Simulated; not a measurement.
# X-ray emission from the valence band of 1T-SnSe₂ monolayer compressed by 1 %

1T-SnSe₂ monolayer compressed by 1 %; a = 3.773 Å in the plane. A PBEsol calculation by the program (a plane-wave cutoff of 420 eV and 12 × 12 × 1 k-points). Each emission line was made from the density of states around the emitting atom, broadened by 0.2 eV (Gaussian, full width), by the core hole's lifetime and by 0.05 eV more for each eV of depth, for the lifetime of the hole that is left in the band, without transition matrix elements; energies count from the valence-band top, not from the core level.

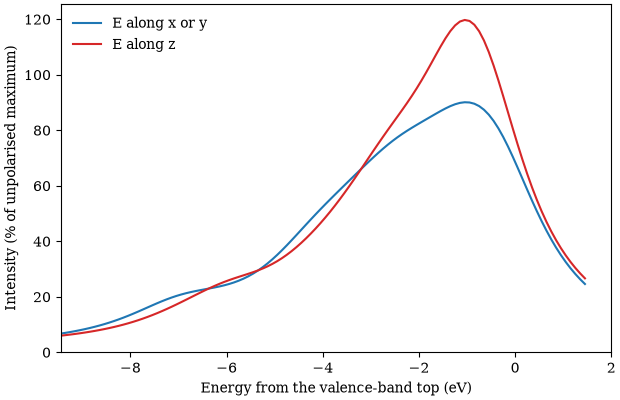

Peaks of over 60 % of a curve's maximum lie at −1.0 eV with E along x or y; −1.0 eV with E along z. The Se K-beta valence line shows p states of Se, and light polarised along an axis picks the p orbitals that point along it. The difference between the curves is the anisotropy of these orbitals in the crystal.

Spin–orbit coupling is left out; with Se and Sn it would split and shift some states.

Measured cost: 12 s on 4 threads of Intel Xeon at 2.50GHz (Skylake/Cascade Lake), shared host (SCF, states at listed k-points and DOS, PBEsol, SnSe2, 3 atoms, k-mesh 12×12×1, cutoff 420 eV).
